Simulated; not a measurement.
# The valence band of HfSiO4 as photoemission sees it, part 3 of 3

Aim: the valence spectrum of HfSiO4 from He I to hard X-rays, and which orbitals make each feature.

DFT, PBE, plane-wave PAW, default files, scalar-relativistic (the session's first sound run).

So far. Step 3 (With spin–orbit coupling): At this level the gap is 5.44 eV on the path. Step 4 (With r²SCAN): At this level the gap is 6.02 eV on the path.

## Step 5: With LDA

This step: DFT, LDA, plane-wave PAW, default files, scalar-relativistic.

The run is repeated with LDA on the same cell, to see how much the levels hang on the functional.

input.yaml

```yaml
crystal:
  lattice:
    - [-3.28625, 3.28625, 2.9816]
    - [3.28625, -3.28625, 2.9816]
    - [3.28625, 3.28625, -2.9816]
  atoms:
    - { symbol: Hf, position: [0.0, 0.0, 0.0] }
    - { symbol: Hf, position: [0.75, 0.25, 0.5] }
    - { symbol: Si, position: [0.5, 0.5, 0.0] }
    - { symbol: Si, position: [0.25, 0.75, 0.5] }
    - { symbol: O, position: [0.6802, 0.4957, 0.8155] }
    - { symbol: O, position: [0.2457, 0.9302, 0.3155] }
    - { symbol: O, position: [0.6802, 0.8647, 0.1845] }
    - { symbol: O, position: [0.6147, 0.9302, 0.6845] }
    - { symbol: O, position: [0.0698, 0.3853, 0.3155] }
    - { symbol: O, position: [0.5043, 0.3198, 0.1845] }
    - { symbol: O, position: [0.0698, 0.7543, 0.6845] }
    - { symbol: O, position: [0.1353, 0.3198, 0.8155] }
kpoints:
  mp_grid: { grid: [6, 6, 6] }
  band_path:
    path:
      - [[0.0, 0.0, 0.0], [0.0, 0.0, 0.5], [-0.5, 0.5, 0.5], [0.0, 0.0, 0.0], [0.455796, 0.455796, -0.455796]]
      - [[-0.455796, 0.544204, 0.455796], [-0.5, 0.5, 0.5]]
      - [[0.0, 0.0, 0.5], [0.25, 0.25, 0.25], [0.0, 0.5, 0.0], [0.0, 0.0, 0.0]]
    npoints: 11
scf:
  occupations: { method: fermi_dirac, width: 0.02 }
  n_extra_bands: 28
hamiltonian:
  xc: lda
  pseudopotentials: { kind: paw }
output:
  forces: true
  stress: true
  dos:
    projected: true
    de: 0.05
    e_range: [-30, 12]
    nscf_kmesh: { grid: [10, 10, 10] }
  fatbands: true
```

Run with:

```console
$ dft run input.yaml --threads 4 --pin off --max-ram 12288MiB --backend cpu --events-out ev --progress --plain --runs-dir out
```

Numbers of over 12 decimals in the logs are rounded to 6 here.

What it wrote:

```text
[...]
Crystal: 12 atoms, lattice volume = 128.798 Å³
Basis set: ecut = 420 eV, 2513 PW (Γ)
Bands: 82, of which v1, the nominal top of the filled ones, is band 54 counted from 1 (53 counted from 0)
Symmetry: 16 space group operations
[...]
k-points: 30 of 216
[...]
SCF iter   1: F=—  HF=-36632.486836 eV  |F-HF|=—  |Δ(HF+E_count)|=         —  Δρ=1.88e-2  dr2=4.27e-1  ethr=1.77e-3  ⟨swp⟩=6.1  Hψ=10703  notcnv=0  defer=105
[...]
SCF iter   7: F=-36632.372658 eV  HF=-36632.372659 eV  |F-HF|=2.92e-8  |Δ(HF+E_count)|=   4.24e-8  Δρ=5.65e-6  dr2=5.80e-8  ethr=9.26e-11  ⟨swp⟩=9.5  Hψ=13922  notcnv=0
SCF 1 converged in 7 iterations: F = -36632.372658 eV  dr2 = 5.80e-8
[...]
SCF converged after 7 iterations
Free energy (F): -36632.372658 eV
[...]
Internal energy: -36632.372658 eV  (E = F + TS)
E sigma→0 (E₀):  -36632.372658 eV
Fermi energy:    12.329520 eV
[...]
--- Forces (eV/Å), atoms counted from 1 ---
  atom   1  Hf    -0.00000000    -0.00000000    -0.00000000
  atom   2  Hf     0.00000000     0.00000000     0.00000000
  atom   3  Si     0.00000000     0.00000000     0.00000000
  atom   4  Si    -0.00000000     0.00000000    -0.00000000
  atom   5  O     -0.18648093    -0.00000000     0.27306186
  atom   6  O      0.00000000    -0.18648093     0.27306186
  atom   7  O      0.18648093    -0.00000000     0.27306186
  atom   8  O      0.00000000     0.18648093     0.27306186
  atom   9  O     -0.18648093    -0.00000000    -0.27306186
  atom  10  O     -0.00000000     0.18648093    -0.27306186
  atom  11  O      0.18648093    -0.00000000    -0.27306186
  atom  12  O     -0.00000000    -0.18648093    -0.27306186
  max |Σ_I F_I| component: 5.38e-17 eV/Å
--- Stress (GPa, compression-positive) ---
       -4.801900       0.000000       0.000000
        0.000000      -4.801900      -0.000000
        0.000000      -0.000000      -5.143532
  P = ⅓ Tr σ = -4.9158 GPa (-49.158 kbar)
--- Band table (eV; the first three rows and the last of 30) ---
  k-point 0: bands = [... 50 lower, 9.1380, 9.1380, 9.1623, 9.7154, 15.3862, 15.6637, 15.7846, 15.8694, ... 24 higher]
  k-point 1: bands = [... 50 lower, 8.9273, 9.0187, 9.1745, 9.5963, 15.2792, 15.4210, 15.7738, 15.8429, ... 24 higher]
  k-point 2: bands = [... 50 lower, 8.8367, 8.9404, 9.1093, 9.3182, 15.0929, 15.0986, 15.8445, 15.8951, ... 24 higher]
  k-point 29: bands = [... 50 lower, 8.6156, 8.6156, 8.8308, 8.8308, 15.8687, 15.8687, 16.2872, 16.2872, ... 24 higher]
```

It took 16 s on 4 threads of Intel Xeon Platinum 8559C (Emerald Rapids), shared host; peak memory 0.91 GiB.

This step gave:

| Quantity | Value |
| --- | --- |
| free energy | -36632.3727 eV |
| Fermi energy | 12.33 eV |
| pressure | -4.916 GPa |
| gap on the k-mesh | 5.277 eV |
| gap on the path | 5.263 eV |
| least direct gap on the path | 5.651 eV |

The electronic bands at the labelled points (eV, zero at the valence-band maximum; v1 is the highest filled band, c1 the lowest empty one):

```tsv
point	v4	v3	v2	v1	c1	c2	c3
Γ	-0.58	-0.58	-0.55	0.00	5.67	5.95	6.07
X	-0.93	-0.93	-0.60	-0.60	5.28	5.28	6.43
M	-1.10	-1.10	-0.89	-0.89	6.15	6.15	6.57
Γ	-0.58	-0.58	-0.55	0.00	5.67	5.95	6.07
Z	-1.03	-1.03	-0.83	-0.83	6.06	6.24	6.46
jump to Z0	-1.03	-1.03	-0.83	-0.83	6.06	6.24	6.46
M	-1.10	-1.10	-0.89	-0.89	6.15	6.15	6.57
jump to X	-0.93	-0.93	-0.60	-0.60	5.28	5.28	6.43
P	-1.14	-1.14	-0.51	-0.51	5.29	5.29	6.68
N	-0.95	-0.84	-0.27	-0.19	5.55	5.71	6.50
Γ	-0.58	-0.58	-0.55	0.00	5.67	5.95	6.07
```

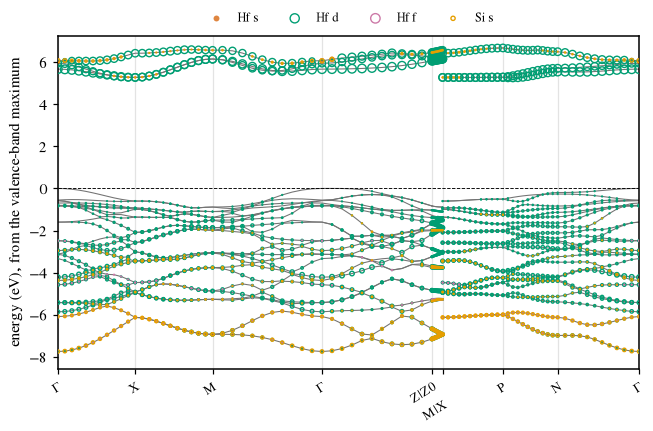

Electronic bands along the path; dots are coloured as in the legend, and their area grows with the weight.

The DOS has structure finer than the step of the table below, so its rows give means over 2.5 eV, whole bins alone (the curve runs from -20.5 to 14.5 eV). Peaks (eV: height): total -10.16: 231; O 2p -2.86: 9.34, -2.26: 9.76, -1.76: 8.25, -0.96: 13.7; Hf 4f -10.16: 229; Hf 5d 5.54: 7.42, 6.54: 8.48, 7.24: 5.19, 7.84: 4.36; Si 3p -16.46: 2.88, 9.54: 2.87, 9.94: 2.51, 12.04: 1.71.

* holds the states left over by the projection beside any projected weight of its own. DOS against E, zero at the valence-band maximum; means over each step; 7 of 9 lines; values in states/eV/cell:

```tsv
E (eV)	total	O 2p	Hf 4f	Hf 5d	Si 3p	O 2s	Hf 6p*
-17.5	6.33	0.105	0.0126	0.329	0.600	4.73	0.0766
-15.0	0	0	0	0	0	0	0
-12.5	0	0	0	0	0	0	0
-10.0	11.2	0.0511	11.1	0.00204	0.00410	0.00618	8.9e-4
-7.5	0.998	0.651	0.00586	0.0933	0.0130	0.0673	0.00913
-5.0	5.28	3.85	0.0199	0.518	0.417	0.206	0.0761
-2.5	8.39	7.12	0.0197	0.678	0.214	0.105	0.157
0.0	4.53	4.30	0.00692	0.107	0.0327	0.0138	0.0683
2.5	0	0	0	0	0	0	0
5.0	1.86	0.202	0	1.42	0.104	0.0490	0.0642
7.5	5.62	0.724	8.1e-4	3.39	0.336	0.501	0.289
10.0	4.32	0.795	6.0e-4	1.05	1.16	0.253	0.733
12.5	4.57	0.572	2.6e-4	0.178	1.02	0.176	1.72
```

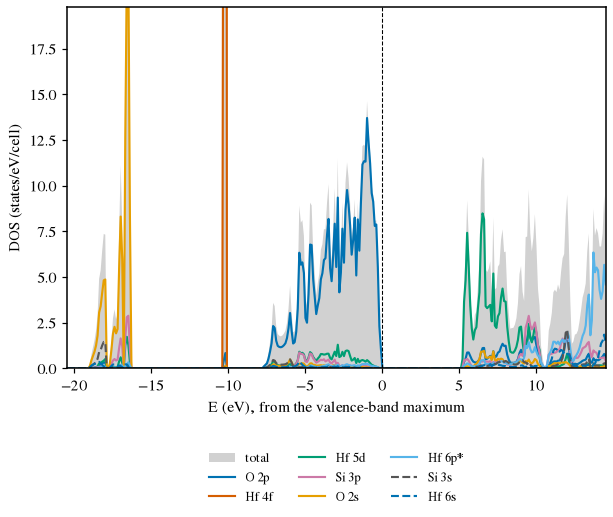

DOS, plotted against E. The peaks of deep states run off the scale.

The two runs compared:

```tsv
quantity	this run	base run	difference
gap on the path (eV)	5.2635	5.4493	-0.186
least direct gap on the path (eV)	5.6511	5.8277	-0.177
gap on the k-mesh (eV)	5.2775	5.4638	-0.186
```

One result that differs is the gap on the k-mesh, 5.28 eV against 5.46 eV.

At this level the gap is 5.26 eV on the path.

## Step 6: Another try

In this try the input is made faulty on purpose, to show what that does.

This step: DFT, PBE, plane-wave PAW, default files, scalar-relativistic; changed: crystal.lattice = [[-6.2101124, 6.2101124, 5.63440734], [6.2101124, -6.2101124, 5.63440734], [6.2101124, 6.2101124, -5.63440734]], scf.max_iter = 60.

The cell differs from the one that the last finished run ended in (a 5.522 → 10.434 Å, b 5.522 → 10.434 Å, c 5.522 → 10.434 Å).

Changes to input.yaml since step 5:

```diff
@@ -2,5 +2,5 @@
   lattice:
-    - [-3.28625, 3.28625, 2.9816]
-    - [3.28625, -3.28625, 2.9816]
-    - [3.28625, 3.28625, -2.9816]
+    - [-6.2101124, 6.2101124, 5.63440734]
+    - [6.2101124, -6.2101124, 5.63440734]
+    - [6.2101124, 6.2101124, -5.63440734]
   atoms:
@@ -20,8 +20,2 @@
   mp_grid: { grid: [6, 6, 6] }
-  band_path:
-    path:
-      - [[0.0, 0.0, 0.0], [0.0, 0.0, 0.5], [-0.5, 0.5, 0.5], [0.0, 0.0, 0.0], [0.455796, 0.455796, -0.455796]]
-      - [[-0.455796, 0.544204, 0.455796], [-0.5, 0.5, 0.5]]
-      - [[0.0, 0.0, 0.5], [0.25, 0.25, 0.25], [0.0, 0.5, 0.0], [0.0, 0.0, 0.0]]
-    npoints: 11
 scf:
@@ -29,4 +23,5 @@
   n_extra_bands: 28
+  max_iter: 60
 hamiltonian:
-  xc: lda
+  xc: pbe
   pseudopotentials: { kind: paw }
@@ -40,2 +35 @@
     nscf_kmesh: { grid: [10, 10, 10] }
-  fatbands: true
```

What it wrote:

```text
[...]
Crystal: 12 atoms, lattice volume = 869.175 Å³
Basis set: ecut = 420 eV, 16987 PW (Γ), exchange–correlation on 144×144×144 points (8 copies of the dense FFT grid, shifted against one another)
Bands: 82, of which v1, the nominal top of the filled ones, is band 54 counted from 1 (53 counted from 0)
Symmetry: 16 space group operations
[...]
k-points: 30 of 216
[...]
SCF iter   1: F=—  HF=-37194.323701 eV  |F-HF|=—  |Δ(HF+E_count)|=         —  Δρ=1.11e-2  dr2=6.93e0  ethr=1.77e-3  ⟨swp⟩=6.1  Hψ=9453  notcnv=0  defer=82
[...]
SCF iter  15: F=-37193.878014 eV  HF=-37193.878014 eV  |F-HF|=5.81e-9  |Δ(HF+E_count)|=   3.52e-8  Δρ=1.80e-6  dr2=3.97e-8  ethr=9.26e-11  ⟨swp⟩=13.2  Hψ=11173  notcnv=0
SCF 1 converged in 15 iterations: F = -37193.878014 eV  dr2 = 3.97e-8
[...]
SCF converged after 15 iterations
Free energy (F): -37193.878014 eV
[...]
Internal energy: -37193.711872 eV  (E = F + TS)
E sigma→0 (E₀):  -37193.794943 eV
Entropy (-TS):   -0.166142 eV (-13.845 meV/atom)
Fermi energy:    -3.673305 eV
[...]
--- Forces (eV/Å), atoms counted from 1 ---
  atom   1  Hf    -0.00000000     0.00000000     0.00000000
  atom   2  Hf     0.00000000     0.00000000     0.00000000
  atom   3  Si     0.00000000     0.00000000     0.00000000
  atom   4  Si     0.00000000     0.00000000     0.00000000
  atom   5  O      0.65159188    -0.00000000    -0.41084823
  atom   6  O      0.00000000     0.65159188    -0.41084823
  atom   7  O     -0.65159188     0.00000000    -0.41084823
  atom   8  O     -0.00000000    -0.65159188    -0.41084823
  atom   9  O      0.65159188     0.00000000     0.41084823
  atom  10  O      0.00000000    -0.65159188     0.41084823
  atom  11  O     -0.65159188     0.00000000     0.41084823
  atom  12  O      0.00000000     0.65159188     0.41084823
  max |Σ_I F_I| component: 5.00e-16 eV/Å
--- Stress (GPa, compression-positive) ---
       -4.118673       0.000000       0.000000
        0.000000      -4.118673      -0.000000
        0.000000       0.000000      -4.884425
  P = ⅓ Tr σ = -4.3739 GPa (-43.739 kbar)
--- Band table (eV; the first three rows and the last of 30) ---
  k-point 0: bands = [... 50 lower, -3.7078, -3.6956, -3.6956, -3.6907, -3.6769, -3.6601, -3.5125, -3.3781, ... 24 higher]
  k-point 1: bands = [... 50 lower, -3.7096, -3.6958, -3.6945, -3.6869, -3.6775, -3.6633, -3.5074, -3.3915, ... 24 higher]
  k-point 2: bands = [... 50 lower, -3.6979, -3.6971, -3.6917, -3.6856, -3.6784, -3.6706, -3.4983, -3.4609, ... 24 higher]
  k-point 29: bands = [... 50 lower, -3.7190, -3.7190, -3.7000, -3.7000, -3.6904, -3.6904, -3.5683, -3.5683, ... 24 higher]
```

Elapsed: 66 s, on 4 threads; peak memory 3.9 GiB; 4.4 min of CPU time.

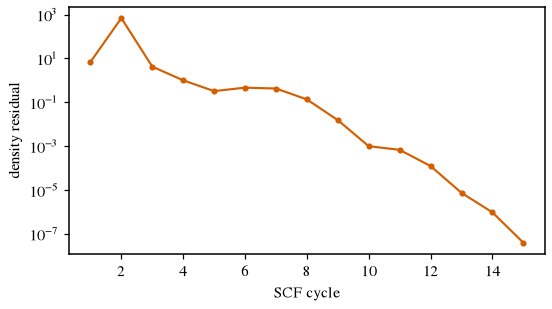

Residual by cycle in this run.

The run finished. A setting was moved off its sound value on purpose, so it serves as a test and not as the result.

The fault put into the input: a lattice typed in bohr (crystal.lattice).

Side by side:

```tsv
quantity	this run	sound run	difference
free energy (eV)	-37193.88	-37271.66	77.8
energy at zero smearing (eV)	-37193.79	-37271.66	77.9
Fermi energy (eV)	-3.6733	12.791	-16.5
pressure (GPa)	-4.3739	7.4970	-11.9
share of occupied states in no projected shell (of the occupied states in the window)	0.0035	0.006	-0.0025
```

The pressure changes sign: -4.37 GPa against 7.50 GPa.

## Step 7: Outcome

```yaml
least_gap_on_the_mesh_and_the_path: 5.45 eV
strongest_listed_peak_within_13_ev_of_the_zero_at_1486p7_ev: 10.2 eV binding, mostly Hf 4f
strongest_listed_peak_within_13_ev_of_the_zero_at_21p2_ev: 0.9 eV binding, mostly O 2p
hf_5d_centre_of_the_filled_part: -6.15 eV (2.1 states an atom)
hf_4f_centre_of_the_filled_part: -10.18 eV (14.0 states an atom)
pbe_17_s_on_4_threads: gap 5.45 eV, highest Al Kα peak within 13 eV at 10.2 eV (Hf 4f)
spin_orbit_4_min_on_4_threads: gap 5.44 eV, highest Al Kα peak within 13 eV at 9.3 eV (Hf 4f)
r2scan_25_s_on_4_threads: gap 6.02 eV, highest Al Kα peak within 13 eV at 10.3 eV (Hf 4f)
lda_16_s_on_4_threads: gap 5.26 eV, highest Al Kα peak within 13 eV at 10.2 eV (Hf 4f)
```

HfSiO4 is an insulator or semiconductor at the base level (gap 5.45 eV), and its valence spectrum changes with photon energy as the shells' cross sections do. At 21.2 eV the valence spectrum has its highest listed peaks within 8.75 eV at 0.9 eV (O 2p), 2.2 eV (O 2p), 2.8 eV (O 2p), 3.4 eV (O 2p) and 4.5 eV (O 2p). At 1486.7 eV the valence spectrum has its highest listed peak within 13 eV at 10.2 eV (Hf 4f). The shell named is the one with most of the intensity, cross sections included, not always the one with most states there. With spin-orbit coupling on, the gap on the path stays within 0.02 eV. With r²SCAN, the gap on the path moves from 5.45 to 6.02 eV. With LDA, the gap on the path moves from 5.45 to 5.26 eV. At 21.2 eV the area is led by O 2p (87 %), at 5950 eV by Hf 4f (76 %), a shell that the model's window at 21.2 eV leaves out. Kohn–Sham levels aren't quasiparticle energies, so peak positions are approximate. Semilocal functionals underbind filled localised shells, so the Hf 4f peak should lie deeper in a measurement, and spin–orbit coupling splits d and f lines of heavy atoms. Each run has its own recipe for the spectra (widths, photon energies, in some runs the light), so peak heights and places can differ between runs for that reason too. Semilocal Kohn–Sham gaps are too small as a rule.

[Logs are printed without paths, hosts, clocks, repeated set-up lines and the standing remarks that a program may print on its own settings, such as how far it seeks lower states.]

[Hosts, paths, dates, database ids (printed as entryN), source tags and the programs' standing remarks are cut or masked in the printed files.]

[Maps of the electrostatic potential energy from the program leave out the sawtooth potential of an applied field or a dipole correction, so their vacuum need not be flat; work functions include it.]

[Peak lists hold at most the 14 tallest peaks of each spectrum; further lines can be left out.]
